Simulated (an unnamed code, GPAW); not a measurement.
# SiI2 (model structure) sheet: optical absorption, part 2 of 2

Aim: how much light one layer of SiI2 (model structure) absorbs, and at which energies. The cell was made here by substitution or stacking, whether or not such a phase is known. The cell is first relaxed with the unnamed code.

GPAW 26.7.0; DFT, revPBE, plane-wave PAW (GPAW data sets), scalar-relativistic, RPA, optical limit.

So far: The structure; Relaxation.

## Step 3: Ground state

First the ground state: is it a metal or has it a gap?

This step: DFT, revPBE, plane-wave PAW (GPAW data sets), scalar-relativistic, ground state (GPAW 26.7.0).

The cell differs from the one that the last finished run ended in (c 30.452 → 19.395 Å).

The input, gs.py:

```python
from ase import Atoms
from ase.dft.bandgap import bandgap
from gpaw import GPAW, PW, FermiDirac

atoms = Atoms(['I', 'I', 'Si'],
              cell=[[4.266980166050, 0.000000000029, 0.000000000000],
                    [-2.133490083050, 3.695313221229, 0.000000000000],
                    [0.000000000000, 0.000000000000, 19.395000000000]],
              scaled_positions=[[0.000000000000, 0.000000000000, 0.587613554200],
                                [0.666666666667, 0.333333333333, 0.412386445800],
                                [0.333333333333, 0.666666666667, 0.500000000000]],
              pbc=[True, True, False])
atoms.calc = GPAW(mode=PW(400), xc='revPBE', kpts={'size': (6, 6, 1), 'gamma': True},
                  occupations=FermiDirac(0.05), maxiter=150, txt='gs.txt')
print('energy (eV)', atoms.get_potential_energy())
print('Fermi level (eV)', atoms.calc.get_fermi_level())
print('valence electrons', atoms.calc.get_number_of_electrons())
print('gap (eV)', bandgap(atoms.calc, output=None)[0])
print('direct gap (eV)', bandgap(atoms.calc, direct=True, output=None)[0])
atoms.calc.write('gs.gpw')
```

On the command line:

```
OMP_NUM_THREADS=1 python gs.py
```

Numbers of over 12 decimals in the logs are rounded to 6 here.

Log:

```text
__  _  _
 | _ |_)|_||  |
 |__||  | ||/\| - 26.7.0

Versions:
  Python: 3.12.14
  ASE:    3.29.0
  Numpy:  2.5.5
  Scipy:  1.18.1
  Libxc:  7.0.0

Input parameters:
  mode=PW(ecut=400.0),
  kpts=MonkhorstPack(size=(6, 6, 1), gamma=True),
  maxiter=150,
  occupations=Occupations(name='fermi-dirac', width=0.05, fixmagmom=False),
  xc=XC(name='revPBE')

Diagonalizing LCAO Hamiltonian
Converting LCAO to pw mode

       I
         Si

             I

Atoms  # Å, Bohr magnetons
|   | symbol |         x |        y |         z |    initial magnetic moments |
| 0 |      I |  0.000000 | 0.000000 | 11.396765 | ( 0.0000,  0.0000,  0.0000) |
| 1 |      I |  2.133490 | 1.231771 |  7.998235 | ( 0.0000,  0.0000,  0.0000) |
| 2 |     Si | -0.000000 | 2.463542 |  9.697500 | ( 0.0000,  0.0000,  0.0000) |

Unit cell  # Å
| periodic |         x |        y |         z |   lengths |     angles |
|      yes |  4.266980 | 0.000000 |  0.000000 |  4.266980 |  90.000000 |
|      yes | -2.133490 | 3.695313 |  0.000000 |  4.266980 |  90.000000 |
|       no |  0.000000 | 0.000000 | 19.395000 | 19.395000 | 120.000000 |

Number of symmetries: 6
Symmetry operations  # r_c * U_cc + t_c -> r_c
|   | kind |            matrix            |
| 0 |  σ   |  1, 1, 0,  0,-1, 0,  0, 0, 1 |
| 1 |  E   |  1, 0, 0,  0, 1, 0,  0, 0, 1 |
| 2 |  C3  |  0, 1, 0, -1,-1, 0,  0, 0, 1 |
| 3 |  σ   |  0,-1, 0, -1, 0, 0,  0, 0, 1 |
| 4 |  σ   | -1, 0, 0,  1, 1, 0,  0, 0, 1 |
| 5 |  C3  | -1,-1, 0,  1, 0, 0,  0, 0, 1 |

BZ-sampling:
  Number of BZ points: 36
  Number of IBZ points: 7

  Monkhorst-Pack size: [6, 6, 1]
  Monkhorst-Pack shift: [0.083333, 0.083333, 0.0]

K-points  # in reciprocal-cell coordinates
|   |                                coordinates |     weight |
| 0 | (  0.00000000,   0.00000000,   0.00000000) | 0.02777778 |
| 1 | (  0.16666667,   0.00000000,   0.00000000) | 0.16666667 |
| 2 | (  0.33333333,  -0.16666667,   0.00000000) | 0.16666667 |
| 3 | (  0.33333333,   0.00000000,   0.00000000) | 0.16666667 |
| 4 | (  0.33333333,   0.33333333,   0.00000000) | 0.05555556 |
| 5 | (  0.50000000,   0.33333333,   0.00000000) | 0.33333333 |
| 6 | (  0.50000000,   0.50000000,   0.00000000) | 0.08333333 |

Plane wave coefficients: 5574
Cutoff: 400.0 eV

Spin-components: 1 (collinear spins)
Bands:           12
Projectors:      15
Spin-degeneracy: 2
Datatype:        complex128

Parallelization:
  kpt:    1
  domain: 1
  band:   1

Density:
  Valence electrons: 18.0
  Components: 1
  Grid points: [20 20 90]
  Charge: 0.0  # |e|

Potential:
  Grid points: [20 20 90]

species:
  I:
    name:    Iodine
    id:
    Z:       53.0
    valence: 7
    core:    46
    charge:  0.0  # [|e|]
    compensation charges:
      type: gauss
      rc: 0.37  # [Å]
      lmax: 2
    cutoffs:
      filter: 2.06  # [Å]
      core: 2.90  # [Å]
    projectors
    | kind |    occ | energy [eV] | rcut [Å] |
    |   5s |  2.000 |     -17.322 |    1.164 |
    |   5p |  5.000 |      -7.047 |    1.164 |
    |    s |        |       9.889 |    1.164 |
    |    p |        |      20.164 |    1.164 |
    |    d |        |       0.000 |    1.164 |

    Using partial waves for I as LCAO basis

  Si:
    name:    Silicon
    id:
    Z:       14.0
    valence: 4
    core:    10
    charge:  0.0  # [|e|]
    compensation charges:
      type: gauss
      rc: 0.33  # [Å]
      lmax: 2
    cutoffs:
      filter: 1.86  # [Å]
      core: 2.06  # [Å]
    projectors
    | kind |    occ | energy [eV] | rcut [Å] |
    |   3s |  2.000 |     -10.782 |    1.058 |
    |   3p |  2.000 |      -4.060 |    1.058 |
    |    s |        |      16.430 |    1.058 |
    |    p |        |      23.151 |    1.058 |
    |    d |        |       0.000 |    1.058 |

    Using partial waves for Si as LCAO basis

Reference energy: -394983.905782  # eV

eigensolver:
  PPCG
  Converge bands: occupied
  niter=2

density mixing:
  MSR1-Mixer
  Pratt-step length: 0.05
  Maximum mixing coefficient: 0.75
  Old densities: 10
  SVD Regularization: 0.005
  Good broyden scale: 1.0
  Trust region scale: 1.0
  Backstep threshold: 4.0
  History deletion threshold: 6.0
  Fourier metric: weight=20.0, sigma=0.015

occupation numbers:
  Fermi-Dirac:
    width: 0.0500  # eV

poisson solver:
  ecut: 3200.0  # eV

xc functional:
  name: revPBE with 2 nearest neighbor stencil

convergence criteria:
- Maximum [total energy] change in last 3 cyles: 0.0005 eV / valence electron
- Maximum integral of absolute [dens]ity change: 0.0001 electrons / valence electron
- Maximum integral of absolute [eigenst]ate change: 4e-08 eV^2 / valence electron
maximum number of iterations: 150

SCF iterations
|iter     |      energy | eigst |  dens |
|iter:   1||   -7.876231 | -0.59 |       |
|iter:   2||   -7.877964 | -2.37 | -1.39 |
|iter:   3||   -7.870062c| -3.04 | -1.43 |
|iter:   4||   -7.869945c| -3.41 | -1.80 |
|iter:   5||   -7.870549c| -4.44 | -2.37 |
|iter:   6||   -7.870664c| -5.08 | -2.67 |
|iter:   7||   -7.870710c| -5.66 | -3.16 |
|iter:   8||   -7.870685c| -6.21 | -3.26 |
|iter:   9||   -7.870686c| -7.23 | -3.95 |
|iter:  10||   -7.870686c| -8.11c| -4.49c|

Converged in 10 steps
Energy contributions relative to reference atoms: (reference = -394983.905782)

Energy contributions:
  Kinetic:           8.578319
  Coulomb:          -9.693242
  Zero:             -0.032281
  External:          0.000000
  Xc:               -6.723482
  Entropy:          -0.000000
  Spinorbit:         0.000000
  ----------------------------
  Free energy:      -7.870686
  Extrapolated:     -7.870686

dipole moment: (-9.866238, -18.414729, 0.000158)  # |e|*Ang

Fermi level: -1.579
Eigenvalues  # (at kpt = [0.000, 0.000, 0.000])
| band index |      eig [eV] | occ [0-2] |
|          0 |       -15.283 |     2.000 |
|          1 |       -14.608 |     2.000 |
|          2 |        -8.555 |     2.000 |
|          3 |        -4.206 |     2.000 |
|          4 |        -3.920 |     2.000 |
|          5 |        -3.920 |     2.000 |
|          6 |        -3.750 |     2.000 |
|          7 |        -3.750 |     2.000 |
|          8 |        -3.038 |     2.000 |
|          9 |        -0.759 |     0.000 |
|         10 |        -0.153 |     0.000 |
|         11 |        -0.153 |     0.000 |

Gap: 1.754 eV
Transition (v -> c):
  (s=0, k=1, n=8, [0.17, 0.00, 0.00]) -> (s=0, k=0, n=9, [0.00, 0.00, 0.00])
Direct/indirect transitions are different
Direct gap: 2.191 eV
Transition at: (s=0, k=1, n=8, [0.17, 0.00, 0.00])
vacuum-level: 3.027  # V

--- standard output ---
energy (eV) -7.870686
Fermi level (eV) -1.579421
valence electrons 18.0
gap (eV) 1.753546
direct gap (eV) 2.191315
```

Read-outs, printed or worked out from the files:

* energy: -7.871 eV
* Fermi energy: -1.579 eV
* gap on the k-mesh: 1.754 eV
* direct gap on the mesh: 2.191 eV
* electrons: 18

There is a gap, 1.75 eV on this mesh (points off the mesh can give less), so no carriers' term is needed.

## Step 4: Bands for the response

At the fixed density, many empty bands are solved on the mesh of the response, since the spectrum sums over them.

This step: DFT, revPBE, plane-wave PAW (GPAW data sets), scalar-relativistic, bands at fixed density (GPAW 26.7.0).

The input, nscf.py:

```python
from ase.dft.bandgap import bandgap
from gpaw import GPAW, FermiDirac

calc = GPAW('gs.gpw').fixed_density(kpts={'size': (18, 18, 1), 'gamma': True}, nbands=60, convergence={'bands': 54},
                                    occupations=FermiDirac(0.001), txt='nscf.txt')
print('gap (eV)', bandgap(calc, output=None)[0])
print('direct gap (eV)', bandgap(calc, direct=True, output=None)[0])
print('top band over the Fermi level (eV)', min(calc.get_eigenvalues(kpt=k)[53] for k in range(len(calc.get_ibz_k_points()))) - calc.get_fermi_level())
calc.write('full.gpw', mode='all')
```

On the command line:

```
OMP_NUM_THREADS=1 python nscf.py
```

Log:

```text
Diagonalizing LCAO Hamiltonian
Converting LCAO to pw mode
convergence criteria:
- Maximum integral of absolute [eigenst]ate change: 4e-08 eV^2 / valence electron
maximum number of iterations: 150

SCF iterations
|iter     |      energy | eigst |  dens |
|iter:   1||             | +3.68 |       |
|iter:   2||             | +2.29 |       |
|iter:   3||             | +1.26 |       |
|iter:   4||             | +0.02 |       |
|iter:   5||             | -1.03 |       |
|iter:   6||             | -1.86 |       |
|iter:   7||             | -2.62 |       |
|iter:   8||             | -3.34 |       |
|iter:   9||             | -4.06 |       |
|iter:  10||             | -4.78 |       |
|iter:  11||             | -5.47 |       |
|iter:  12||             | -6.12 |       |
|iter:  13||             | -6.68 |       |
|iter:  14||             | -7.15 |       |
|iter:  15||             | -7.64c|       |
SCF steps: 15
  __  _  _
 | _ |_)|_||  |
 |__||  | ||/\| - 26.7.0

Versions:
  Python: 3.12.14
  ASE:    3.29.0
  Numpy:  2.5.5
  Scipy:  1.18.1
  Libxc:  7.0.0

Input parameters:
  mode=PW(ecut=400.0),
  convergence={'bands': 54},
  gpts=array([20, 20, 90]),
  kpts=MonkhorstPack(size=(18, 18, 1), gamma=True),
  maxiter=150,
  nbands=60,
  occupations=Occupations(name='fermi-dirac', width=0.001, fixmagmom=False),
  parallel={},
  xc=XC(name='revPBE')

--- standard output ---
gap (eV) 1.713558
direct gap (eV) 2.184331
top band over the Fermi level (eV) 16.112560
```

This step gave:

* gap on the k-mesh: 1.714 eV
* direct gap on the mesh: 2.184 eV

## Step 5: Dielectric function, RPA

Local fields let the induced charge screen the field inside the cell, which as a rule lowers ε, most along directions where the density is uneven.

This step: DFT, revPBE, plane-wave PAW (GPAW data sets), scalar-relativistic, RPA, optical limit (GPAW 26.7.0).

The input, df.py:

```python
from gpaw.response.df import DielectricFunction

df = DielectricFunction('full.gpw', frequencies={'type': 'nonlinear', 'domega0': 0.03, 'omega2': 8},
                        ecut=30,
                        eta=0.1,
                        nbands=54,
                        truncation='2D',
                        txt='df.txt')
for direction in ['x', 'z']:
    df.get_polarizability(xc='RPA', direction=direction, filename=f'df_{direction}.csv')
```

On the command line:

```
OMP_NUM_THREADS=1 python df.py
```

Log:

```text
Using integrator: PointIntegrator
NonLinearFrequencyDescriptor(from 0.000 to 31.899 eV, 402 points)
Nonperiodic BCs:  [False False  True]
Using integrator: PointIntegrator
NonLinearFrequencyDescriptor(from 0.000 to 31.899 eV, 402 points)
Nonperiodic BCs:  [False False  True]

Calculating chi0 body with:
    Ground state adapter containing:
    Number of spins: 1
    Number of kpoints: 324
    Number of irreducible kpoints: 37
    Number of completely occupied states: 9
    Number of partially occupied states: 9

    Linear response parametrization:
    q_c: [0.0, 0.0, 0.0]
    Number of frequency points: 402
    Planewave cutoff: 30.0
    Number of bands: 54
    Number of planewaves: 95
    Broadening (eta): 0.1

Integrating chi0 body.

Symmetries of q_c:
    Direct symmetries (Uq -> q): 6
    Indirect symmetries (TUq -> q): 6
In total 12 allowed symmetries.

37 groups of equivalent kpoints. 88.580247% reduction.

Integral kind: spectral function

Calculating chi0 optical extensions with:
    Ground state adapter containing:
    Number of spins: 1
    Number of kpoints: 324
    Number of irreducible kpoints: 37
    Number of completely occupied states: 9
    Number of partially occupied states: 9

    Linear response parametrization:
    Number of frequency points: 402
    Planewave cutoff: 30.0
    Number of bands: 54
    Number of planewaves: 95
    Broadening (eta): 0.1
Integrating chi0 head and wings.

Symmetries of q_c:
    Direct symmetries (Uq -> q): 6
    Indirect symmetries (TUq -> q): 6
In total 12 allowed symmetries.

37 groups of equivalent kpoints. 88.580247% reduction.

Integral kind: spectral function wings
```

Read-outs, printed or worked out from the files:

- static polarisability along x: 4.080 Å
- strongest absorbance peak: 4.008 eV
- peak absorbance: 16.97 %

The absorbance of the free sheet, E ∥ x has structure finer than the step of the table below, so its rows give means over 1 eV, whole bins alone (the curve runs from 0 to 16.0 eV). Peaks (eV: height): 4.0: 16.9, 5.2: 12.6, 8.1: 8.45.

Values under the direct gap are tails of Lorentzian lines. The absorbance of the free sheet, E ∥ x by photon energy; means over each step:

```tsv
photon energy (eV)	absorbance of the free sheet, E ∥ x (%)
1	0.0644
2	1.73
3	11.3
4	14.3
5	10.5
6	3.61
7	3.53
8	7.56
9	6.11
10	5.85
11	5.75
12	4.46
13	3.53
14	3.14
15	2.53
```

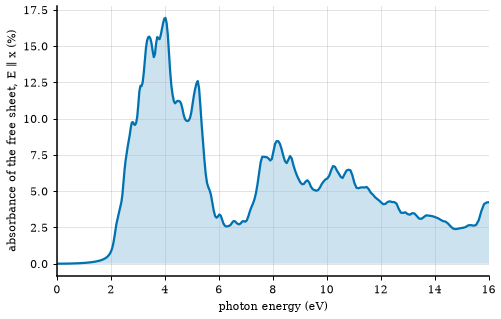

Absorbance of the free sheet, E ∥ x, plotted against photon energy.

The Im polarisability per area has structure finer than the step of the table below, so its rows give means over 1 eV, whole bins alone (the curve runs from 0 to 16.0 eV). Peaks (eV: height): E ∥ x 3.4: 8.66, 8.1: 1.78; E ∥ z 7.2: 0.292, 15.6: 1.08.

Values under the direct gap are tails of Lorentzian lines. Im polarisability per area against photon energy; means over each step:

```tsv
photon energy (eV)	E ∥ x (Å)	E ∥ z (Å)
1	0.0898	5.5e-4
2	1.26	0.00279
3	6.66	0.00430
4	6.74	0.0161
5	3.74	0.0211
6	1.00	0.0338
7	0.817	0.171
8	1.61	0.161
9	1.14	0.151
10	0.975	0.180
11	0.875	0.241
12	0.613	0.321
13	0.443	0.527
14	0.364	0.509
15	0.272	0.756
```

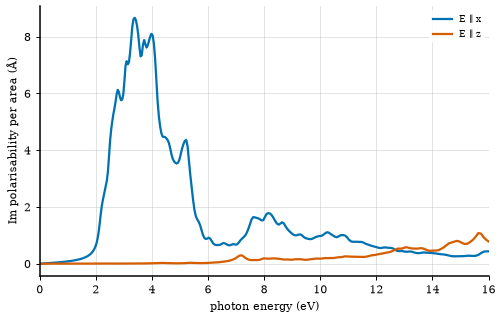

Im polarisability per area against photon energy.

The Re polarisability per area by photon energy:

```tsv
photon energy (eV)	E ∥ x (Å)	E ∥ z (Å)
0	4.08	0.424
1	4.44	0.426
2	6.61	0.436
3	5.83	0.447
4	-0.853	0.475
5	-1.32	0.494
6	-1.67	0.550
7	-0.279	0.651
8	-0.207	0.538
9	-0.810	0.531
10	-0.481	0.586
11	-0.806	0.605
12	-0.698	0.713
13	-0.594	0.664
14	-0.493	0.606
15	-0.348	0.521
16	-0.256	0.266
```

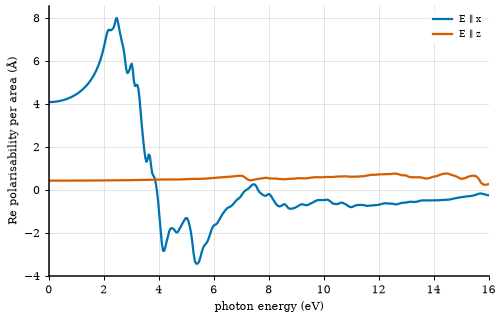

Re polarisability per area against photon energy.

## Step 6: What came out

| Quantity | Value |
| --- | --- |
| static polarisability along x | 4.08 Å |
| strongest absorbance peak | 4.01 eV |
| peak absorbance | 17.0 % |

**Reading.** At this level (revPBE, RPA) the SiI2 sheet has a static in-plane polarisability of 4.08 Å and absorbs 3.1 % of green light at normal incidence. In the base run the highest peak of the absorbance is 17.0 % of normally incident light, at 4.01 eV (E ∥ x, up to 16 eV). On the mesh the gap is 1.71 eV and the least direct gap 2.18 eV, so on this mesh the band edges lie at different points. Excitons and phonon-assisted transitions are missing; revPBE gaps are as a rule too small, which pulls the onset down and the polarisability up. Spin-orbit coupling is left out although heavy atoms are present. The sum runs over mesh points, so small or evenly spaced maxima can still be ripples of the mesh. The curves end at 16 eV, about where the summed bands run out. GPAW gives the polarisability directly, with the Coulomb interaction cut off across the sheet.

[Machine, clock and banner lines and Python warnings are left out of the logs.]

[Logs are printed without paths, hosts, clocks, repeated set-up lines and the standing remarks that a program may print on its own settings, such as how far it seeks lower states.]

[Hosts, paths, dates, database ids (printed as entryN), source tags and the programs' standing remarks are cut or masked in the printed files.]
